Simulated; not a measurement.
# NbC$_{63}$: single-point calculation (part 1 of 3)

The run: single-point calculation of NbC$_{63}$ (defect cell, 64 atoms in the cell). Method and program: DFT PBE, scalar-relativistic, plane waves, PAW, spin-polarised.

The structure derives from an entry of the Crystallography Open Database.

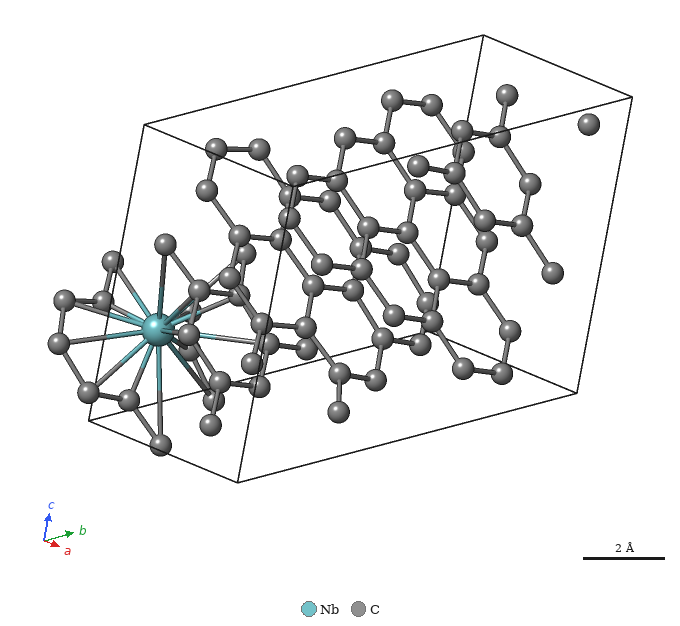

The structure (ball-and-stick view of the cell of the calculation, seen slightly off an axis; bonded neighbours outside the cell are drawn too). An atom can appear more than once, as a periodic image.

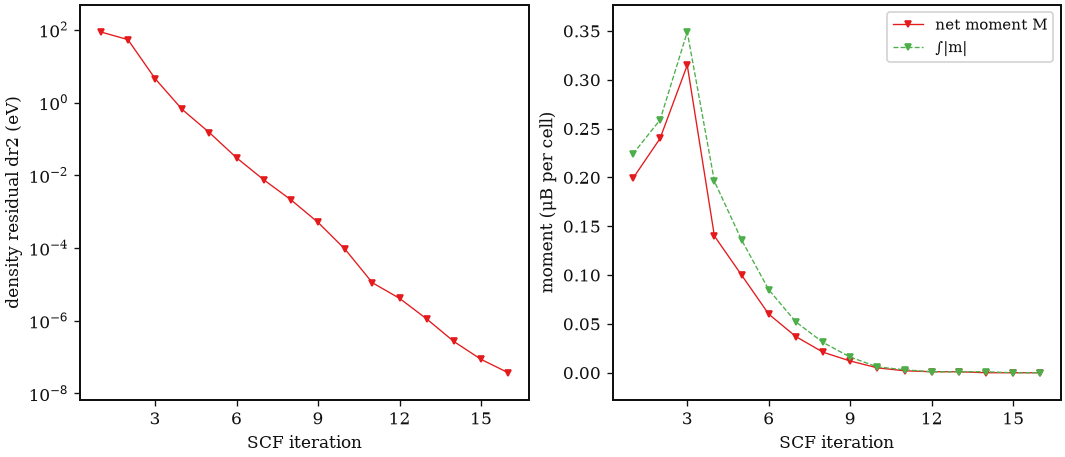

Convergence of the self-consistent field: density residual dr2 and magnetic moment against the SCF iteration. The residual falls at every step. The net moment goes from 0.2 to 0.0 μB per cell, and ∫|m| falls to zero.

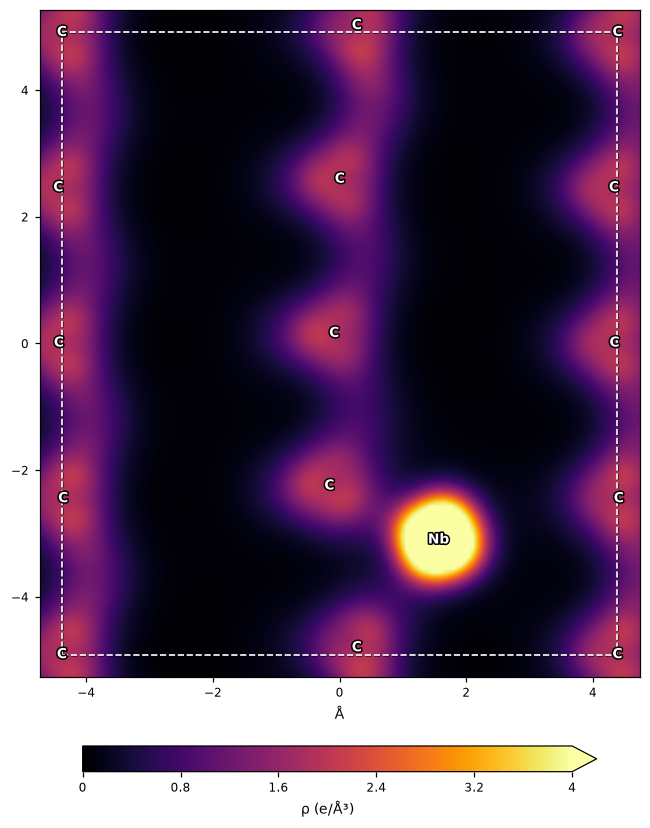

Valence electron density on the (110) plane of the calculation cell. Atoms in the plane: Nb and C. Nb–C (1.93 Å): ρ is about 1.3 e/Å³ halfway. Nb–C (2.15 Å): ρ at the midpoint is about 0.82 e/Å³. Away from the nuclei the density in this plane falls to 0.02 e/Å³ at its lowest. In a PAW calculation such maps are meaningful between the atoms, not at the nuclei.

The input and output of the run follow.

**The input**
```yaml
crystal:
  lattice:
    - [-4.912115, -2.836011, 6.694023]
    - [4.912115, -2.836011, 6.694023]
    - [0.0, 5.672022, 6.694023]
  atoms:
    - { symbol: Nb, position: [1.0120085855, 0.1571699139, 0.2622326599], spin: 0.2 }
    - { symbol: C, position: [0.4154670229, 0.1779224109, 0.1634479461] }
    - { symbol: C, position: [0.6777422705, 0.4137735612, 0.1755917856] }
    - { symbol: C, position: [0.9127985225, 0.6766984514, 0.1624720431] }
    - { symbol: C, position: [0.6554271506, 0.1543518202, 0.4178916531] }
    - { symbol: C, position: [0.9146075835, 0.4304477764, 0.4161120698] }
    - { symbol: C, position: [0.9137842184, 0.1779447111, 0.6651662632] }
    - { symbol: C, position: [0.1663811768, 0.430379481, 0.1642685979] }
    - { symbol: C, position: [0.4191296894, 0.6552456267, 0.1672529122] }
    - { symbol: C, position: [0.6618198454, 0.925100741, 0.161490204] }
    - { symbol: C, position: [0.1706056873, 0.1824683761, 0.420278969] }
    - { symbol: C, position: [0.4179784612, 0.4098150342, 0.4190244011] }
    - { symbol: C, position: [0.6611920483, 0.6748957272, 0.4111472139] }
    - { symbol: C, position: [0.9095026985, 0.9005124804, 0.4164598789] }
    - { symbol: C, position: [0.4137744744, 0.1544956011, 0.6640615789] }
    - { symbol: C, position: [0.6617188696, 0.4257534299, 0.6618598139] }
    - { symbol: C, position: [0.9169873949, 0.6552920812, 0.6694133857] }
    - { symbol: C, position: [0.6622307264, 0.1759686834, 0.9119115976] }
    - { symbol: C, position: [0.9253109101, 0.4137998173, 0.9280141701] }
    - { symbol: C, position: [0.1662195775, 0.9004589845, 0.1597557174] }
    - { symbol: C, position: [0.1686280545, 0.6597203077, 0.4189231535] }
    - { symbol: C, position: [0.4127380053, 0.9252393889, 0.4120919868] }
    - { symbol: C, position: [0.1687629804, 0.4098255739, 0.6682864137] }
    - { symbol: C, position: [0.4105165813, 0.6739769731, 0.6601890449] }
    - { symbol: C, position: [0.6625685386, 0.9016587082, 0.6650298044] }
    - { symbol: C, position: [0.1676158445, 0.1543790819, 0.9057639309] }
    - { symbol: C, position: [0.4121517031, 0.4257351881, 0.9113971481] }
    - { symbol: C, position: [0.6690513631, 0.6566615848, 0.9193362072] }
    - { symbol: C, position: [0.9118152586, 0.9250917506, 0.9114830516] }
    - { symbol: C, position: [0.1624312324, 0.9252383724, 0.6624314817] }
    - { symbol: C, position: [0.1614585305, 0.674871781, 0.9108639595] }
    - { symbol: C, position: [0.4147756739, 0.9016676923, 0.9128478503] }
    - { symbol: C, position: [0.579334569, 0.0924998204, 0.0786507793] }
    - { symbol: C, position: [0.8531163468, 0.3456011515, 0.1033795943], spin: 0.2 }
    - { symbol: C, position: [0.8182100336, 0.0662795338, 0.3439908129], spin: 0.2 }
    - { symbol: C, position: [0.0937438629, 0.0661900739, 0.0684875012], spin: 0.2 }
    - { symbol: C, position: [0.3317185289, 0.3448147795, 0.0798349968] }
    - { symbol: C, position: [0.5875931749, 0.5737763316, 0.0867259351] }
    - { symbol: C, position: [0.8283498802, 0.8417511958, 0.0780284699] }
    - { symbol: C, position: [0.3333519915, 0.0950130167, 0.3315474533] }
    - { symbol: C, position: [0.5849507288, 0.3273278399, 0.337986101] }
    - { symbol: C, position: [0.8294803224, 0.5942071496, 0.329627407] }
    - { symbol: C, position: [0.5757536763, 0.0679191172, 0.5816911047] }
    - { symbol: C, position: [0.8301792491, 0.3448546694, 0.58144353] }
    - { symbol: C, position: [0.828961358, 0.0924948068, 0.829017063] }
    - { symbol: C, position: [0.0799224224, 0.5941626976, 0.0791367138] }
    - { symbol: C, position: [0.3352455354, 0.8172487547, 0.0799110537] }
    - { symbol: C, position: [0.0857252073, 0.3508093437, 0.3354217668] }
    - { symbol: C, position: [0.3352274135, 0.5768373038, 0.3363747114] }
    - { symbol: C, position: [0.5780287329, 0.8412663168, 0.3273090153] }
    - { symbol: C, position: [0.0818847317, 0.0950112252, 0.5830521337] }
    - { symbol: C, position: [0.3331084987, 0.3241650532, 0.5833894492] }
    - { symbol: C, position: [0.5775711457, 0.591298206, 0.5773361975] }
    - { symbol: C, position: [0.8296577712, 0.817290904, 0.5854980446] }
    - { symbol: C, position: [0.3314366253, 0.0679580652, 0.82607831] }
    - { symbol: C, position: [0.5785969802, 0.3418820051, 0.8282841708] }
    - { symbol: C, position: [0.8364461804, 0.5738077069, 0.8378656148] }
    - { symbol: C, position: [0.0803268317, 0.8228580798, 0.3306038841] }
    - { symbol: C, position: [0.0861104932, 0.5768540764, 0.5855370206] }
    - { symbol: C, position: [0.3282883326, 0.8414360439, 0.5779625068] }
    - { symbol: C, position: [0.0877284577, 0.3273455154, 0.8352570689] }
    - { symbol: C, position: [0.3276486268, 0.5912873118, 0.8272444346] }
    - { symbol: C, position: [0.5824743125, 0.8199859311, 0.8327426121] }
    - { symbol: C, position: [0.077631986, 0.8412608894, 0.8277147858] }
magnetization:
  spin_polarized: true
basis:
  ecutwfc: 420
  fft_grid_basis: typed
kpoints:
  mp_grid: { grid: [3, 3, 3] }
hamiltonian:
  xc: pbe
  pseudopotentials: { kind: paw }
scf:
  occupations: { method: gaussian, width: 0.05 }
output:
  forces: true
  stress: false
  eigenvalues: true
  bader: true
  write_density: true
  volumetric_format: npy
  populations: true
```

Launched with:
```bash
dft run input.yaml --threads 4 --pin off --max-ram 10240MiB --backend cpu --events-out ev --progress --plain --runs-dir out
```

**Output**
```
Engine: dft, x86_64-unknown-linux-gnu
Pseudopotentials: kind: paw
Pseudopotential: Nb, paw, valence charge 13, recommended cutoff 420 eV (normal), Nb.paw
Pseudopotential: C, paw, valence charge 4, recommended cutoff 420 eV (normal), C.paw
Functional definition: PBE
  parameter kappa = 0.804
  parameter beta = 0.06672455060314922
  exchange = pbe_x(kappa = kappa, mu = beta*pi^2/3)
  correlation = pbe_c(beta = beta)
Crystal: 64 atoms, lattice volume = 559.519 Å³
Basis set: ecut = 420 eV, 10931 PW (Γ), exchange–correlation on 120×120×120 points (8 copies of the dense FFT grid, shifted against one another)
Bands: 197, of which v1, the nominal top of the filled ones, is band 133 counted from 1 (132 counted from 0)
Symmetry: 1 space group operations
Space group: P1 (ITA 1), of the structure as read, at distance tolerance 8.2e-5 Å
Magnetic group: BNS 1.1 (UNI 1), of the structure as read, at distance tolerance 8.2e-5 Å
k-points: 14 of 27 (time reversal used)
Non-local potential: Nb, projectors of the file, l = 0: 3, l = 1: 2, l = 2: 2, l = 3: 1
Non-local potential: C, projectors of the file, l = 0: 2, l = 1: 2, l = 2: 1
PAW form: soft (Blöchl's): semilocal exchange-correlation on the pseudo side does not see the compensation charge
PAW one-centre angular grid: Nb, 590 points (default); XC on 64 Gauss nodes
PAW one-centre angular grid: C, 110 points (default); XC on 64 Gauss nodes
Initial density: superposition of atomic densities (chi_scale 0.1, normalization cell, long waves kept (reshape's long-wave potential 0.28 eV rms))
Starting moments: Σ|m| = 0.8 μB on 4 of 64 sites
Initial wavefunctions: pseudopotential atomic-orbital guess
Functional: x = pbe(κ = 0.804, μ = 0.2195149727645171), c = pbe(β = 0.06672455060314922)
```

The run behind this (64 atoms in its input) took 5 min on 4 threads of Intel Xeon 6975P-C (Granite Rapids), with a peak memory of 3.8 GiB. The host was shared, and the program was a development build.
